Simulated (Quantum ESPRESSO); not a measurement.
# Bands by layer and vacuum level of the (100) face of NaBi (slab Na3Bi2), part 3 of 7

Wanted: the bands by layer, the work function or ionisation potential, and valence spectra of the (100) face of NaBi (slab Na3Bi2).

Quantum ESPRESSO 7.5; DFT, PBEsol, plane waves, norm-conserving PseudoDojo pseudopotentials, scalar-relativistic (the session's first sound run).

So far. Step 2 (The crystal that the slab is cut from): The run ends at a pressure of -0.60 GPa.

**4. Self-consistent run**

The self-consistent run comes first.

File scf.in:

```
&control
  calculation = 'scf'
  prefix = 'pes'
  outdir = './tmp'
  pseudo_dir = './pp'
  tprnfor = .true.
/
&system
  ibrav = 0
  nat = 5
  ntyp = 2
  ecutwfc = 88.0
  ecutrho = 352.0
  occupations = 'smearing'
  nbnd = 37
  smearing = 'fd'
  degauss = 0.00367
/
&electrons
  conv_thr = 5e-09
  mixing_beta = 0.3
  electron_maxstep = 120
  mixing_mode = 'local-TF'
/
ATOMIC_SPECIES
Na 22.9898 Na.upf
Bi 208.9804 Bi.upf
CELL_PARAMETERS angstrom
 3.405203480 0.000000000 0.000000000
 0.000000000 4.867139050 0.000000000
 0.000000000 0.000000000 22.810405880
ATOMIC_POSITIONS crystal
Na 0.500000000 0.500000000 0.640023330
Bi 1.000000000 1.000000000 0.575211460
Na 0.500000000 0.500000000 0.500000000
Bi 1.000000000 1.000000000 0.424788540
Na 0.500000000 0.500000000 0.359976670
K_POINTS automatic
12 8 1 0 0 0
```

Run with:

```sh
> OMP_NUM_THREADS=1 mpirun -n 8 pw.x -nk 8 -in scf.in > scf.out
```

Log:

```text
[banner, memory and clock lines left out]
Program PWSCF v.7.5 starts

          URL

     Message from routine setup:
     using ibrav=0 with symmetry is DISCOURAGED, use correct ibrav instead

     G-vector sticks info

     bravais-lattice index     =            0
     lattice parameter (alat)  =       6.4349  a.u.
     unit-cell volume          =    2551.2113 (a.u.)^3
     number of atoms/cell      =            5
     number of atomic types    =            2
     number of electrons       =        57.00
     number of Kohn-Sham states=           37
     kinetic-energy cutoff     =      88.0000  Ry
     charge density cutoff     =     352.0000  Ry
     scf convergence threshold =      5.0E-09
     mixing beta               =       0.3000
     number of iterations used =            8  local-TF  mixing
     Exchange-correlation= PBESOL
                           (   1   4  10   8   0   0   0)

     celldm(1)=   6.434902  celldm(2)=   0.000000  celldm(3)=   0.000000
     celldm(4)=   0.000000  celldm(5)=   0.000000  celldm(6)=   0.000000

     crystal axes: (cart. coord. in units of alat)
               a(1) = (   1.000000   0.000000   0.000000 )
               a(2) = (   0.000000   1.429324   0.000000 )
               a(3) = (   0.000000   0.000000   6.698691 )

     reciprocal axes: (cart. coord. in units 2 pi/alat)
               b(1) = (  1.000000  0.000000  0.000000 )
               b(2) = (  0.000000  0.699631  0.000000 )
               b(3) = (  0.000000  0.000000  0.149283 )

     PseudoPot. # 1 for Na read from file:
     ./pp/Na.upf
     Pseudo is Norm-conserving, Zval =  9.0
     Generated using ONCVPSP code by D. R. Hamann
     Using radial grid of 2016 points,  4 beta functions with:
                l(1) =   0
                l(2) =   0
                l(3) =   1
                l(4) =   1

     PseudoPot. # 2 for Bi read from file:
     ./pp/Bi.upf
     Pseudo is Norm-conserving + core correction, Zval = 15.0
     Generated using ONCVPSP code by D. R. Hamann
     Using radial grid of 1472 points,  6 beta functions with:
                l(1) =   0
                l(2) =   0
                l(3) =   1
                l(4) =   1
                l(5) =   2
                l(6) =   2

     atomic species   valence    mass     pseudopotential
     Na                9.00    22.98980     Na( 1.00)
     Bi               15.00   208.98040     Bi( 1.00)

      8 Sym. Ops., with inversion, found

   Cartesian axes

     site n.     atom                  positions (alat units)
         1        Na     tau(   1) = (   0.5000000   0.7146620   4.2873185  )
         2        Bi     tau(   2) = (   1.0000000   1.4293240   3.8531638  )
         3        Na     tau(   3) = (   0.5000000   0.7146620   3.3493455  )
         4        Bi     tau(   4) = (   1.0000000   1.4293240   2.8455272  )
         5        Na     tau(   5) = (   0.5000000   0.7146620   2.4113725  )

     number of k points=    35  Fermi-Dirac smearing, width (Ry)=  0.0037
                       cart. coord. in units 2pi/alat
        k(    1) = (   0.0000000   0.0000000   0.0000000), wk =   0.0208333
        k(    2) = (   0.0000000   0.0874539   0.0000000), wk =   0.0416667
        k(    3) = (   0.0000000   0.1749079   0.0000000), wk =   0.0416667
        k(    4) = (   0.0000000   0.2623618   0.0000000), wk =   0.0416667
        k(    5) = (   0.0000000  -0.3498157   0.0000000), wk =   0.0208333
        k(    6) = (   0.0833333   0.0000000   0.0000000), wk =   0.0416667
        k(    7) = (   0.0833333   0.0874539   0.0000000), wk =   0.0833333
        k(    8) = (   0.0833333   0.1749079   0.0000000), wk =   0.0833333
        k(    9) = (   0.0833333   0.2623618   0.0000000), wk =   0.0833333
        k(   10) = (   0.0833333  -0.3498157   0.0000000), wk =   0.0416667
        k(   11) = (   0.1666667   0.0000000   0.0000000), wk =   0.0416667
        k(   12) = (   0.1666667   0.0874539   0.0000000), wk =   0.0833333
        k(   13) = (   0.1666667   0.1749079   0.0000000), wk =   0.0833333
        k(   14) = (   0.1666667   0.2623618   0.0000000), wk =   0.0833333
        k(   15) = (   0.1666667  -0.3498157   0.0000000), wk =   0.0416667
        k(   16) = (   0.2500000   0.0000000   0.0000000), wk =   0.0416667
[...]
k(   28) = (   0.4166667   0.1749079   0.0000000), wk =   0.0833333
        k(   29) = (   0.4166667   0.2623618   0.0000000), wk =   0.0833333
        k(   30) = (   0.4166667  -0.3498157   0.0000000), wk =   0.0416667
        k(   31) = (  -0.5000000   0.0000000   0.0000000), wk =   0.0208333
        k(   32) = (  -0.5000000   0.0874539   0.0000000), wk =   0.0416667
        k(   33) = (  -0.5000000   0.1749079   0.0000000), wk =   0.0416667
        k(   34) = (  -0.5000000   0.2623618   0.0000000), wk =   0.0416667
        k(   35) = (  -0.5000000  -0.3498157   0.0000000), wk =   0.0208333

     Dense  grid:   284597 G-vectors     FFT dimensions: (  40,  60, 270)

     Initial potential from superposition of free atoms

     starting charge      56.9792, renormalised to      57.0000

     negative rho (up, down):  1.395E-05 0.000E+00
     Starting wfcs are   33 randomized atomic wfcs +    4 random wfcs

     per-process dynamical memory:   270.6 Mb

     Self-consistent Calculation

     iteration #  1     ecut=    88.00 Ry     beta= 0.30
     Davidson diagonalization with overlap
     ethr =  1.00E-02,  avg # of iterations =  5.5

     Threshold (ethr) on eigenvalues was too large:
     Diagonalizing with lowered threshold

     Davidson diagonalization with overlap
     ethr =  3.87E-04,  avg # of iterations =  3.0

     total energy              =    -601.61967598 Ry
     estimated scf accuracy    <       0.21664046 Ry

     iteration #  2     ecut=    88.00 Ry     beta= 0.30
     Davidson diagonalization with overlap
     ethr =  3.80E-04,  avg # of iterations =  2.3

     negative rho (up, down):  5.474E-06 0.000E+00

     total energy              =    -601.55862142 Ry
     estimated scf accuracy    <       0.16925075 Ry

     iteration #  3     ecut=    88.00 Ry     beta= 0.30
     Davidson diagonalization with overlap
     ethr =  2.97E-04,  avg # of iterations =  6.8

     total energy              =    -601.57831249 Ry
     estimated scf accuracy    <       0.01772260 Ry

     iteration #  4     ecut=    88.00 Ry     beta= 0.30
     Davidson diagonalization with overlap
     ethr =  3.11E-05,  avg # of iterations =  5.4

     total energy              =    -601.57698886 Ry
     estimated scf accuracy    <       0.01352435 Ry

[...]
estimated scf accuracy    <       0.00000067 Ry

     iteration # 15     ecut=    88.00 Ry     beta= 0.30
     Davidson diagonalization with overlap
     ethr =  9.95E-10,  avg # of iterations =  4.7

     negative rho (up, down):  2.985E-05 0.000E+00

     total energy              =    -601.57535251 Ry
     estimated scf accuracy    <       0.00000002 Ry

     iteration # 16     ecut=    88.00 Ry     beta= 0.30
     Davidson diagonalization with overlap
     ethr =  2.85E-11,  avg # of iterations =  3.6

     negative rho (up, down):  9.715E-07 0.000E+00

     total energy              =    -601.57535249 Ry
     estimated scf accuracy    <       0.00000001 Ry

     iteration # 17     ecut=    88.00 Ry     beta= 0.30
     Davidson diagonalization with overlap
     ethr =  2.34E-11,  avg # of iterations =  3.0

     End of self-consistent calculation

          k = 0.0000 0.0000 0.0000 ( 35637 PWs)   bands (ev):

   -51.7761 -51.7761 -51.2933 -23.9104 -23.9084 -23.8502 -23.8502 -23.8394
   -23.8394 -23.4142 -23.3760 -23.3720 -21.4176 -21.3811 -21.2872 -21.2635
   -21.2631 -21.2627 -21.2362 -21.2322 -21.2298 -21.2089 -10.4668  -9.7244
    -2.3052  -0.6206  -0.2998   0.1555   1.1236   2.2670   2.4710   3.0655
     3.4199   4.3020   4.4232   4.8294   5.1708

          k = 0.0000 0.0875 0.0000 ( 35597 PWs)   bands (ev):

   -51.7761 -51.7761 -51.2933 -23.9103 -23.9084 -23.8502 -23.8502 -23.8395
   -23.8395 -23.4142 -23.3761 -23.3720 -21.4176 -21.3810 -21.2873 -21.2640
   -21.2627 -21.2625 -21.2364 -21.2322 -21.2299 -21.2085 -10.4412  -9.7032
    -2.2435  -1.2184  -0.5481   0.0285   1.4981   2.5595   2.7786   3.5065
     3.6524   4.4156   4.4505   4.5055   5.1208

          k = 0.0000 0.1749 0.0000 ( 35583 PWs)   bands (ev):

   -51.7761 -51.7761 -51.2933 -23.9101 -23.9082 -23.8503 -23.8503 -23.8399
   -23.8399 -23.4141 -23.3764 -23.3720 -21.4175 -21.3808 -21.2874 -21.2654
   -21.2627 -21.2612 -21.2369 -21.2321 -21.2299 -21.2075 -10.3773  -9.6508
    -2.0809  -2.0698  -1.2294   0.1874   1.7676   2.6367   3.4617   3.7981
     4.0941   4.4055   4.5187   5.0442   5.2534

          k = 0.0000 0.2624 0.0000 ( 35632 PWs)   bands (ev):

   -51.7761 -51.7761 -51.2933 -23.9100 -23.9081 -23.8503 -23.8503 -23.8403
   -23.8402 -23.4140 -23.3767 -23.3721 -21.4175 -21.3806 -21.2876 -21.2668
   -21.2628 -21.2599 -21.2373 -21.2320 -21.2300 -21.2065 -10.3104  -9.5962
    -2.6632  -1.8905  -1.7591   0.4689   1.7756   2.5024   3.2359   4.0290
     4.2586   4.5905   4.7510   5.0814   5.3657

          k = 0.0000-0.3498 0.0000 ( 35536 PWs)   bands (ev):

[...]
4.1804   4.6215   4.9672   5.0762   5.1257

          k = 0.0833 0.0000 0.0000 ( 35633 PWs)   bands (ev):

[...]
3.4413   3.5088   4.2189   4.4039   4.9180

          k = 0.0833 0.0875 0.0000 ( 35612 PWs)   bands (ev):

[...]
3.6046   3.6593   4.2524   4.5496   4.5910

          k = 0.0833 0.1749 0.0000 ( 35595 PWs)   bands (ev):

[...]
3.9680   4.1794   4.2517   4.5370   5.1414

          k = 0.0833 0.2624 0.0000 ( 35595 PWs)   bands (ev):

[...]
4.1080   4.3650   4.3901   4.8372   5.1767

          k = 0.0833-0.3498 0.0000 ( 35596 PWs)   bands (ev):

[...]
4.1879   4.2658   4.4498   5.0650   5.2138

          k = 0.1667 0.0000 0.0000 ( 35567 PWs)   bands (ev):

[...]
2.8535   3.5270   3.7746   4.6457   5.1792

          k = 0.1667 0.0875 0.0000 ( 35592 PWs)   bands (ev):

[...]
3.2151   3.8608   4.0712   4.7666   4.8408

          k = 0.1667 0.1749 0.0000 ( 35601 PWs)   bands (ev):

[...]
3.8173   4.1913   4.4482   4.7738   5.3917

          k = 0.1667 0.2624 0.0000 ( 35570 PWs)   bands (ev):

[...]
3.6095   4.3804   4.6260   5.0867   5.4325

          k = 0.1667-0.3498 0.0000 ( 35604 PWs)   bands (ev):

[...]
3.7424   4.4640   4.5182   5.3325   5.4763

          k = 0.2500 0.0000 0.0000 ( 35519 PWs)   bands (ev):

[...]
3.2369   3.8793   4.2147   5.0563   5.6029

          k = 0.2500 0.0875 0.0000 ( 35567 PWs)   bands (ev):

[...]
k = 0.2500 0.1749 0.0000 ( 35577 PWs)   bands (ev):

[...]
k = 0.2500 0.2624 0.0000 ( 35588 PWs)   bands (ev):

[...]
k = 0.2500-0.3498 0.0000 ( 35562 PWs)   bands (ev):

[...]
k = 0.3333 0.0000 0.0000 ( 35549 PWs)   bands (ev):

[...]
k = 0.3333 0.0875 0.0000 ( 35554 PWs)   bands (ev):

[...]
k = 0.3333 0.1749 0.0000 ( 35529 PWs)   bands (ev):

[...]
k = 0.3333 0.2624 0.0000 ( 35535 PWs)   bands (ev):

[...]
k = 0.3333-0.3498 0.0000 ( 35574 PWs)   bands (ev):

[...]
k = 0.4167 0.0000 0.0000 ( 35530 PWs)   bands (ev):

[...]
k = 0.4167 0.0875 0.0000 ( 35533 PWs)   bands (ev):

[...]
k = 0.4167 0.1749 0.0000 ( 35479 PWs)   bands (ev):

[...]
4.2806   4.5769   4.9738   5.5036   5.5280

          k = 0.4167 0.2624 0.0000 ( 35518 PWs)   bands (ev):

[...]
4.0510   4.5745   4.6463   5.5145   5.5814

          k = 0.4167-0.3498 0.0000 ( 35540 PWs)   bands (ev):

[...]
3.8707   4.5316   4.6464   5.5960   5.8908

          k =-0.5000 0.0000 0.0000 ( 35584 PWs)   bands (ev):

[...]
4.0978   5.0193   5.0609   5.4584   5.8368

          k =-0.5000 0.0875 0.0000 ( 35540 PWs)   bands (ev):

[...]
4.2347   4.5622   5.2260   5.3472   5.5846

          k =-0.5000 0.1749 0.0000 ( 35508 PWs)   bands (ev):

[...]
4.1448   4.5114   4.8947   5.3052   5.8652

          k =-0.5000 0.2624 0.0000 ( 35494 PWs)   bands (ev):

   -51.7737 -51.7737 -51.2910 -23.9050 -23.9032 -23.8987 -23.8986 -23.8346
   -23.8346 -23.4213 -23.4088 -23.3709 -21.3502 -21.3198 -21.2982 -21.2952
   -21.2910 -21.2587 -21.2315 -21.2076 -21.1810 -21.1786  -8.7906  -8.0783
    -2.5773  -1.8104  -0.5601  -0.1045   0.2631   2.5609   2.8548   3.7294
     4.1601   4.3550   5.1022   5.1377   5.7923

          k =-0.5000-0.3498 0.0000 ( 35552 PWs)   bands (ev):

   -51.7737 -51.7737 -51.2910 -23.9051 -23.9032 -23.8986 -23.8986 -23.8347
   -23.8347 -23.4213 -23.4088 -23.3711 -21.3499 -21.3197 -21.2980 -21.2958
   -21.2911 -21.2586 -21.2315 -21.2074 -21.1806 -21.1782  -8.7725  -8.0595
    -2.5155  -1.7605  -0.7462  -0.0521   0.0770   2.6111   2.6706   3.5288
     4.2281   4.4171   5.0005   5.4783   5.5382

     the Fermi energy is     1.0061 ev

!    total energy              =    -601.57535241 Ry
     estimated scf accuracy    <          1.8E-09 Ry
     smearing contrib. (-TS)   =      -0.00099469 Ry
     internal energy E=F+TS    =    -601.57435772 Ry

     The total energy is F=E-TS. E is the sum of the following terms:
     one-electron contribution =   -2491.67824927 Ry
     hartree contribution      =    1252.93433349 Ry
     xc contribution           =    -126.38749849 Ry
     ewald contribution        =     763.55705655 Ry

     convergence has been achieved in  17 iterations

     Forces acting on atoms (cartesian axes, Ry/au):

     atom    1 type  1   force =     0.00000000    0.00000000   -0.00050635
     atom    2 type  2   force =     0.00000000    0.00000000    0.00226988
     atom    3 type  1   force =     0.00000000    0.00000000    0.00000000
     atom    4 type  2   force =     0.00000000    0.00000000   -0.00226988
     atom    5 type  1   force =     0.00000000    0.00000000    0.00050635

     Total force =     0.003289     Total SCF correction =     0.000293

     XML data file, charge density, pseudopotentials, collected wavefunctions

                                        0.00s GPU  (     552 calls)
```

The job ended after 3.3 min (8 MPI ranks of Arm Neoverse V2, shared host).

Numbers from this step:

```yaml
free_energy: -8184.8496 eV
fermi_energy: 1.006 eV
```

**5. Planar potential and vacuum level**

pp.x writes the bare plus Hartree potential and average.x takes its planar mean, whose flat part in the vacuum is the vacuum level.

File pp.in:

```
&inputpp
  prefix = 'pes'
  outdir = './tmp'
  filplot = 'v.dat'
  plot_num = 11
/
```

File average.in:

```
1
v.dat
1.0
400
3
3.779
```

Run with:

```sh
> OMP_NUM_THREADS=1 pp.x -in pp.in > pp.out
> OMP_NUM_THREADS=1 average.x < average.in > average.out
```

Log:

```text
[banner, memory and clock lines left out]
Program POST-PROC v.7.5 starts

          URL

     ./tmp/pes.save/

     IMPORTANT: XC functional enforced from input :
     Exchange-correlation= PBESOL
                           (   1   4  10   8   0   0   0)
     Any further DFT definition will be discarded
     Please, verify this is what you really want

     G-vector sticks info

     Calling punch_plot, plot_num =  11
     Writing data to file  v.dat
     Message from routine chdens:
     namelist plot not found or invalid, exiting
```

Elapsed: 1.9 s, on 1 MPI rank.

This step gave:

* work function, upper face: 2.425 eV
* work function, lower face: 2.425 eV

The planar mean, electrostatic potential oscillates, so the rows of the table below give means over windows of 2.17 Å about each position, cut where the curve ends. Its maxima inside the range that stand out by 2 % of the span (Å: eV): 8.7: -2.23, 10.8: -0.799, 12.0: -0.799, 14.1: -2.23. Its minima: 8.3: -3.42, 9.7: -9.46, 11.4: -3.03, 13.1: -9.46, 14.5: -3.42.

From the Fermi level. The planar mean, electrostatic potential by z; means over each step:

```tsv
z (Å)	planar mean, electrostatic potential (eV)
1.08	2.42
3.25	2.42
5.42	2.34
7.59	-0.337
9.77	-5.27
11.93	-3.11
14.11	-4.23
16.27	1.86
18.45	2.41
20.62	2.42
```

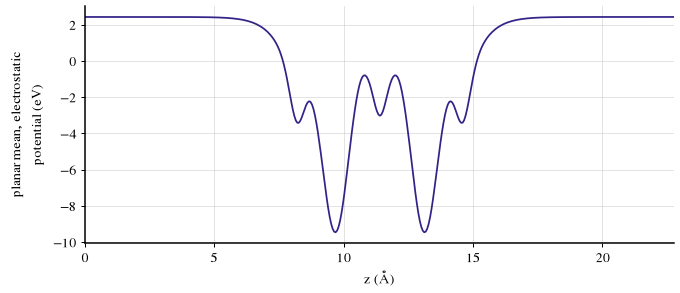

Planar mean, electrostatic potential against z.

[end of part 3 of 7]

[Logs are printed without paths, hosts, clocks, repeated set-up lines and the standing remarks that a program may print on its own settings, such as how far it seeks lower states.]

[Hosts, paths, dates, database ids (printed as entryN), source tags and the programs' standing remarks are cut or masked in the printed files.]

[Maps of the electrostatic potential energy from the unnamed code leave out the sawtooth potential of an applied field or a dipole correction, so their vacuum need not be flat; work functions include it.]
